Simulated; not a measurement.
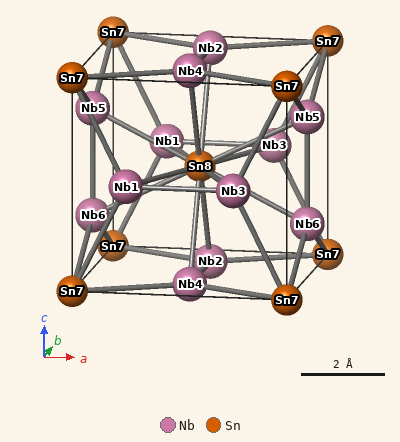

*The structure as given in the input (ball-and-stick view of the cell of the calculation, seen slightly off an axis; atoms are numbered from 1 in the order of the input). An atom can appear more than once, as a periodic image.*

# Geometry relaxation, with input and output: Nb₃Sn (part 1 of 2)

System: Nb₃Sn (8 atoms in the cell).
Method: DFT PBE, scalar-relativistic, plane waves, PAW, no spin polarisation.

The structure derives from an entry of the Crystallography Open Database. It belongs to a series of runs on one base structure; here: cell and atoms relaxed tightly for response. Figures and captions count atoms from 1; the log counts them from 0 in places.

Input
```yaml
crystal:
  lattice:
    - [5.319137584, 0.0, 0.0]
    - [0.0, 5.319137584, 0.0]
    - [0.0, 0.0, 5.319137584]
  atoms:
    - { symbol: Nb, position: [0.25, 0.0, 0.5] }
    - { symbol: Nb, position: [0.5, 0.75, 0.0] }
    - { symbol: Nb, position: [0.75, 0.0, 0.5] }
    - { symbol: Nb, position: [0.5, 0.25, 0.0] }
    - { symbol: Nb, position: [0.0, 0.5, 0.75] }
    - { symbol: Nb, position: [0.0, 0.5, 0.25] }
    - { symbol: Sn, position: [0.0, 0.0, 0.0] }
    - { symbol: Sn, position: [0.5, 0.5, 0.5] }
basis:
  ecutwfc: 420
kpoints:
  mp_grid: { grid: [8, 8, 8] }
hamiltonian:
  xc: pbe
scf:
  occupations: { method: fermi_dirac, width: 0.15 }
output:
  forces: true
  stress: true
  eigenvalues: true
relax:
  adjacent_minimum: "off"
  f_tol: 0.001
  max_steps: 60
  cell: { stress_tol: 0.01 }
```

Launched with:
```bash
dft run input.yaml --threads 2 --pin off --max-ram 6144MiB --backend cpu --events-out ev --progress --plain --runs-dir out
```

The program's output
```
band count auto-derived: 65 (N_el = 106.0; filled up to band 53; 64 by the electrons, moments and atoms)
Engine: dft, x86_64-unknown-linux-gnu
Pseudopotentials: kind: paw
Pseudopotential: Nb, paw, valence charge 13, recommended cutoff 420 eV (normal), Nb.paw
Pseudopotential: Sn, paw, valence charge 14, recommended cutoff 420 eV (normal), Sn.paw
Functional definition: PBE
  parameter kappa = 0.804
  parameter beta = 0.06672455060314922
  exchange = pbe_x(kappa = kappa, mu = beta*pi^2/3)
  correlation = pbe_c(beta = beta)
Crystal: 8 atoms, lattice volume = 150.496 Å³
Basis set: ecut = 420 eV, 2945 PW (Γ), exchange–correlation on 72×72×72 points (8 copies of the dense FFT grid, shifted against one another)
Bands: 65, of which v1, the nominal top of the filled ones, is band 53 counted from 1 (52 counted from 0)
Symmetry: 48 space group operations
Space group: Pm-3n (ITA 223), of the structure as read, at distance tolerance 5.3e-5 Å
k-points: 35 of 512
Non-local potential: Nb, projectors of the file, l = 0: 3, l = 1: 2, l = 2: 2, l = 3: 1
Non-local potential: Sn, projectors of the file, l = 0: 2, l = 1: 2, l = 2: 2, l = 3: 2
PAW form: soft (Blöchl's): semilocal exchange-correlation on the pseudo side does not see the compensation charge
PAW one-centre angular grid: Nb, 590 points (default); XC on 64 Gauss nodes
PAW one-centre angular grid: Sn, 590 points (default); XC on 64 Gauss nodes
Initial density: superposition of atomic densities (neutral atoms: chi_scale 0, normalization atom), corrected by the library's trained network
Initial wavefunctions: pseudopotential atomic-orbital guess
Functional: x = pbe(κ = 0.804, μ = 0.2195149727645171), c = pbe(β = 0.06672455060314922)
SCF iter   1: F=—  HF=-39363.900863 eV  |F-HF|=—  |Δ(HF+E_count)|=         —  Δρ=4.35e-3  dr2=2.39e-2  ethr=1.77e-3  ⟨swp⟩=5.8  Hψ=8133  notcnv=0
preconditioner: auto → Kerker (q_TF=auto, 2.573 Å⁻¹)  [metal: Δε(μ)=0.007 eV  Ē_g=10.888 eV  σ=0.150 eV  W_gap=0.01  n_scr=32 (ndim 8)  ℏωp=23.1 eV  f_vac=0.000  D(μ)=8.99/eV (n_scr^D=80)]
SCF iter   2: F=—  HF=-39363.896628 eV  |F-HF|=—  |Δ(HF+E_count)|=   4.24e-3  Δρ=2.41e-3  dr2=7.70e-3  ethr=2.25e-5  ⟨swp⟩=1.8  Hψ=2706  notcnv=0
SCF iter   3: F=—  HF=-39363.894530 eV  |F-HF|=—  |Δ(HF+E_count)|=   2.10e-3  Δρ=3.00e-4  dr2=7.78e-5  ethr=7.27e-6  ⟨swp⟩=2.3  Hψ=3882  notcnv=0
SCF iter   4: F=—  HF=-39363.894760 eV  |F-HF|=—  |Δ(HF+E_count)|=   2.31e-4  Δρ=7.08e-5  dr2=6.56e-6  ethr=7.34e-8  ⟨swp⟩=2.4  Hψ=3930  notcnv=0
SCF iter   5: F=—  HF=-39363.894758 eV  |F-HF|=—  |Δ(HF+E_count)|=   2.31e-6  Δρ=1.99e-5  dr2=5.11e-7  ethr=6.19e-9  ⟨swp⟩=2.0  Hψ=3019  notcnv=0
SCF iter   6: F=-39363.894758 eV  HF=-39363.894758 eV  |F-HF|=9.84e-9  |Δ(HF+E_count)|=   1.20e-8  Δρ=3.61e-6  dr2=2.13e-8  ethr=9.43e-11  ⟨swp⟩=6.4  Hψ=8341  notcnv=0
SCF 1 converged in 6 iterations: F = -39363.894758 eV  dr2 = 2.13e-8
  greatest PAW one-centre occupation: 0.998 electrons in one spin orbital (limit 2), on the Nb atom at site 3 (counted from 0), in its partial waves of l = 0
relax step   1: F+E_penalty+E_count = -39363.89475798 eV  Δ(F+E_penalty+E_count) = +0.000e0 eV  max|allowed force component| = 1.330e-17 eV/Å  Δτ_max = 0.0000 Å  P = +0.227 GPa  Ω = 150.496 Å³  (6 SCF iters, dr2 threshold 1.00e-7 eV, accepted)
Crystal: 8 atoms, lattice volume = 151.334 Å³
Initial density: handed on by an earlier stage of this run
Initial wavefunctions: those handed on with the density
iter 1 solved again at ethr=6.57e-8 eV; its pass at ethr=3.10e-3 eV (dr2=6.96e-5 eV) is discarded
SCF iter   1: F=—  HF=-39363.893119 eV  |F-HF|=—  |Δ(HF+E_count)|=         —  Δρ=2.37e-4  dr2=7.77e-5  ethr=6.57e-8  ⟨swp⟩=3.1  Hψ=10733  notcnv=0
preconditioner: auto → Kerker (q_TF=auto, 2.571 Å⁻¹)  [metal: Δε(μ)=0.023 eV  Ē_g=10.863 eV  σ=0.150 eV  W_gap=0.04  n_scr=32 (ndim 8)  ℏωp=23.0 eV  f_vac=0.000  D(μ)=9.12/eV (n_scr^D=80)]
SCF iter   2: F=—  HF=-39363.893361 eV  |F-HF|=—  |Δ(HF+E_count)|=   2.42e-4  Δρ=1.42e-4  dr2=2.93e-5  ethr=6.57e-8  ⟨swp⟩=1.9  Hψ=2385  notcnv=0
SCF iter   3: F=—  HF=-39363.893357 eV  |F-HF|=—  |Δ(HF+E_count)|=   4.24e-6  Δρ=2.18e-5  dr2=1.00e-6  ethr=2.76e-8  ⟨swp⟩=2.0  Hψ=2930  notcnv=0
iter 4 did not close the SCF: its close was put off for the readings that it lacked (scf_convergence_deferred on its scf_iter line)
SCF iter   4: F=-39363.893356 eV  HF=-39363.893356 eV  |F-HF|=2.47e-8  |Δ(HF+E_count)|=   2.93e-7  Δρ=4.41e-6  dr2=2.79e-8  ethr=9.46e-10  ⟨swp⟩=2.0  Hψ=3333  notcnv=0
iter 5 did not close the SCF: its close was put off for the readings that it lacked (scf_convergence_deferred on its scf_iter line)
SCF iter   5: F=-39363.893356 eV  HF=-39363.893356 eV  |F-HF|=3.78e-10  |Δ(HF+E_count)|=   1.75e-8  Δρ=7.60e-7  dr2=1.21e-9  ethr=2.63e-11  ⟨swp⟩=2.9  Hψ=4220  notcnv=0
SCF iter   6: F=-39363.893356 eV  HF=-39363.893356 eV  |F-HF|=2.91e-11  |Δ(HF+E_count)|=  5.82e-11  Δρ=2.54e-7  dr2=6.43e-11  ethr=1.14e-12  ⟨swp⟩=1.1  Hψ=5428  notcnv=0
SCF 2 converged in 6 iterations: F = -39363.893356 eV  dr2 = 6.43e-11
  greatest PAW one-centre occupation: 0.998 electrons in one spin orbital (limit 2), on the Nb atom at site 5 (counted from 0), in its partial waves of l = 0
relax step   2: F+E_penalty+E_count = -39363.89335623 eV  Δ(F+E_penalty+E_count) = +1.402e-3 eV  max|allowed force component| = 1.691e-17 eV/Å  Δτ_max = 0.0000 Å  P = -0.666 GPa  Ω = 151.334 Å³  energy of the carried Pulay correction = -2.417e-4 eV  (6 SCF iters, dr2 threshold 1.29e-7 eV, rejected (line search))
Crystal: 8 atoms, lattice volume = 150.708 Å³
iter 1 solved again at ethr=3.06e-8 eV; its pass at ethr=3.10e-3 eV (dr2=3.24e-5 eV) is discarded
SCF iter   1: F=—  HF=-39363.894611 eV  |F-HF|=—  |Δ(HF+E_count)|=         —  Δρ=1.77e-4  dr2=4.34e-5  ethr=3.06e-8  ⟨swp⟩=3.0  Hψ=10698  notcnv=0
preconditioner: auto → Kerker (q_TF=auto, 2.573 Å⁻¹)  [metal: Δε(μ)=0.023 eV  Ē_g=10.872 eV  σ=0.150 eV  W_gap=0.04  n_scr=32 (ndim 8)  ℏωp=23.0 eV  f_vac=0.000  D(μ)=9.09/eV (n_scr^D=80)]
SCF iter   2: F=—  HF=-39363.894846 eV  |F-HF|=—  |Δ(HF+E_count)|=   2.35e-4  Δρ=1.07e-4  dr2=1.64e-5  ethr=3.06e-8  ⟨swp⟩=2.0  Hψ=2470  notcnv=0
SCF iter   3: F=—  HF=-39363.894845 eV  |F-HF|=—  |Δ(HF+E_count)|=   1.90e-6  Δρ=1.64e-5  dr2=5.77e-7  ethr=1.54e-8  ⟨swp⟩=2.0  Hψ=2922  notcnv=0
SCF iter   4: F=—  HF=-39363.894846 eV  |F-HF|=—  |Δ(HF+E_count)|=   1.42e-6  Δρ=3.38e-6  dr2=1.63e-8  ethr=5.44e-10  ⟨swp⟩=2.0  Hψ=3326  notcnv=0
SCF iter   5: F=—  HF=-39363.894846 eV  |F-HF|=—  |Δ(HF+E_count)|=   1.03e-8  Δρ=5.87e-7  dr2=6.95e-10  ethr=1.53e-11  ⟨swp⟩=2.9  Hψ=4202  notcnv=0
SCF iter   6: F=—  HF=-39363.894846 eV  |F-HF|=—  |Δ(HF+E_count)|=  4.37e-11  Δρ=1.96e-7  dr2=3.91e-11  ethr=1.00e-12  ⟨swp⟩=2.0  Hψ=2854  notcnv=0
SCF iter   7: F=-39363.894846 eV  HF=-39363.894846 eV  |F-HF|=0.00e0  |Δ(HF+E_count)|=  1.46e-11  Δρ=3.26e-8  dr2=2.17e-12  ethr=1.00e-12  ⟨swp⟩=5.1  Hψ=8939  notcnv=0
SCF 3 converged in 7 iterations: F = -39363.894846 eV  dr2 = 2.17e-12
relax step   3: F+E_penalty+E_count = -39363.89484598 eV  Δ(F+E_penalty+E_count) = -8.801e-5 eV  max|allowed force component| = 2.349e-17 eV/Å  Δτ_max = 0.0000 Å  P = -0.002 GPa  Ω = 150.708 Å³  energy of the carried Pulay correction = -6.135e-5 eV  (7 SCF iters, accepted)
Initial wavefunctions: pseudopotential atomic-orbital guess (no wavefunctions were taken with the density)
iter 1 solved again at ethr=1.19e-8 eV; its pass at ethr=3.10e-3 eV (dr2=1.26e-5 eV) is discarded
SCF iter   1: F=—  HF=-39363.894694 eV  |F-HF|=—  |Δ(HF+E_count)|=         —  Δρ=2.85e-6  dr2=1.82e-9  ethr=1.19e-8  ⟨swp⟩=4.0  Hψ=14970  notcnv=0
preconditioner: auto → Kerker (q_TF=auto, 2.573 Å⁻¹)  [metal: Δε(μ)=0.022 eV  Ē_g=10.875 eV  σ=0.150 eV  W_gap=0.04  n_scr=32 (ndim 8)  ℏωp=23.0 eV  f_vac=0.000  D(μ)=9.09/eV (n_scr^D=80)]
SCF iter   2: F=—  HF=-39363.894935 eV  |F-HF|=—  |Δ(HF+E_count)|=   2.41e-4  Δρ=1.64e-6  dr2=5.72e-10  ethr=1.72e-12  ⟨swp⟩=3.3  Hψ=5068  notcnv=0
SCF iter   3: F=—  HF=-39363.894935 eV  |F-HF|=—  |Δ(HF+E_count)|=  7.79e-10  Δρ=3.48e-7  dr2=3.07e-11  ethr=1.00e-12  ⟨swp⟩=3.0  Hψ=4226  notcnv=0
iter 4 did not close the SCF: its close was put off for the readings that it lacked (scf_convergence_deferred on its scf_iter line)
SCF iter   4: F=-39363.894935 eV  HF=-39363.894935 eV  |F-HF|=0.00e0  |Δ(HF+E_count)|=  3.64e-11  Δρ=4.51e-8  dr2=1.54e-12  ethr=1.00e-12  ⟨swp⟩=1.0  Hψ=2275  notcnv=0
iter 5 did not close the SCF: its close was put off for the readings that it lacked (scf_convergence_deferred on its scf_iter line)
SCF iter   5: F=-39363.894935 eV  HF=-39363.894935 eV  |F-HF|=7.28e-12  |Δ(HF+E_count)|=  7.28e-12  Δρ=4.47e-9  dr2=2.08e-14  ethr=1.00e-12  ⟨swp⟩=1.0  Hψ=2275  notcnv=0
iter 6 did not close the SCF: its close was put off for the readings that it lacked (scf_convergence_deferred on its scf_iter line)
SCF iter   6: F=-39363.894935 eV  HF=-39363.894935 eV  |F-HF|=1.46e-11  |Δ(HF+E_count)|=    0.00e0  Δρ=1.10e-9  dr2=2.85e-15  ethr=1.00e-12  ⟨swp⟩=1.0  Hψ=2275  notcnv=0
iter 7 did not close the SCF: its close was put off for the readings that it lacked (scf_convergence_deferred on its scf_iter line)
SCF iter   7: F=-39363.894935 eV  HF=-39363.894935 eV  |F-HF|=7.28e-12  |Δ(HF+E_count)|=    0.00e0  Δρ=5.92e-10  dr2=1.17e-15  ethr=1.00e-12  ⟨swp⟩=1.0  Hψ=2275  notcnv=0
SCF iter   8: F=-39363.894935 eV  HF=-39363.894935 eV  |F-HF|=7.28e-12  |Δ(HF+E_count)|=  7.28e-12  Δρ=3.23e-10  dr2=3.51e-17  ethr=1.00e-12  ⟨swp⟩=2.0  Hψ=5067  notcnv=0
SCF 4 converged in 8 iterations: F = -39363.894935 eV  dr2 = 3.51e-17
relax step   4: F+E_penalty+E_count = -39363.89493455 eV  Δ(F+E_penalty+E_count) = -8.856e-5 eV  max|allowed force component| = 2.000e-17 eV/Å  Δτ_max = 0.0000 Å  P = -0.002 GPa  Ω = 150.708 Å³  stress off target by 1.66e-3 GPa  SCF on the basis re-selected at this cell (its energy is not comparable with the rows above)  (8 SCF iters)
```

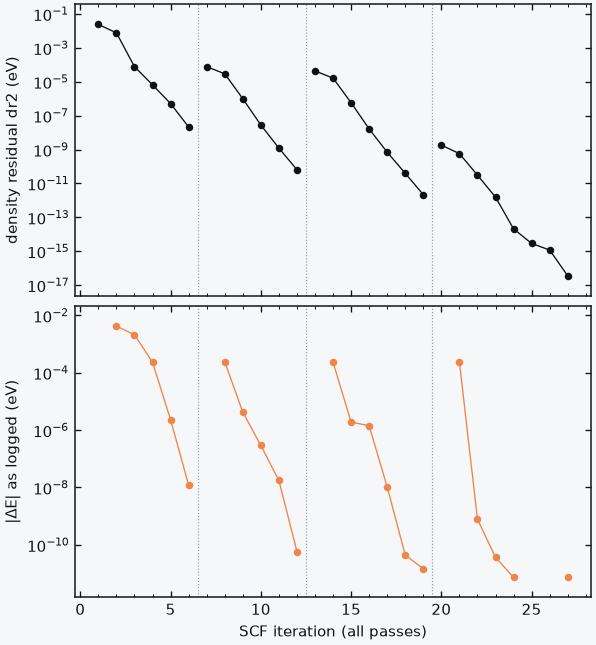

*Convergence of the self-consistent field: density residual dr2 and size of the energy change against the SCF iteration. The dotted lines part the SCF passes of the relaxation: geometry steps, rejected trials and re-solves on a re-selected basis.*

The passes take 6, 6, 7 and 8 iterations.

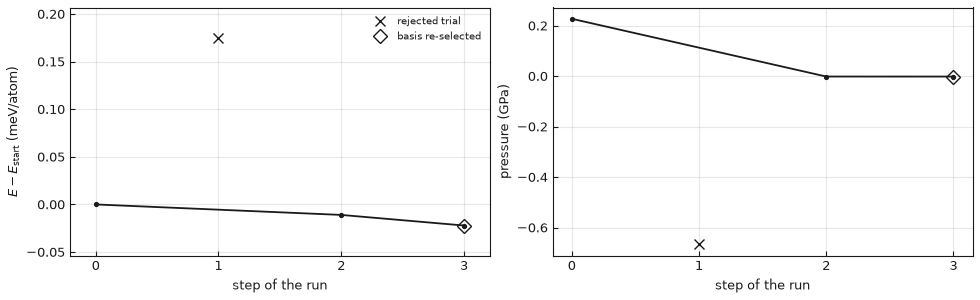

*Progress of the relaxation, step by step (the first geometry is step 0 here and step 1 in the log).*

No atom moves by more than 0.005 Å relative to the cell. Over 2 geometry steps the energy falls by next to nothing (0.0 meV per atom). All forces vanish by symmetry, so only the cell relaxes. Pressure: 0.23 GPa at the start and 0.00 GPa at the end. The line search rejected the trial step at point 1 (counted from 0) and went back. A last SCF at the same geometry on a re-selected plane-wave basis shifts the energy by next to nothing (0.0 meV per atom).

The PBE cell relaxation behind this (8 atoms in its input) took 41 s on 2 threads of virtual AMD Turin (Zen 5), with a peak memory of 0.66 GiB. The host was shared, so the time is rough. The program was a development build.
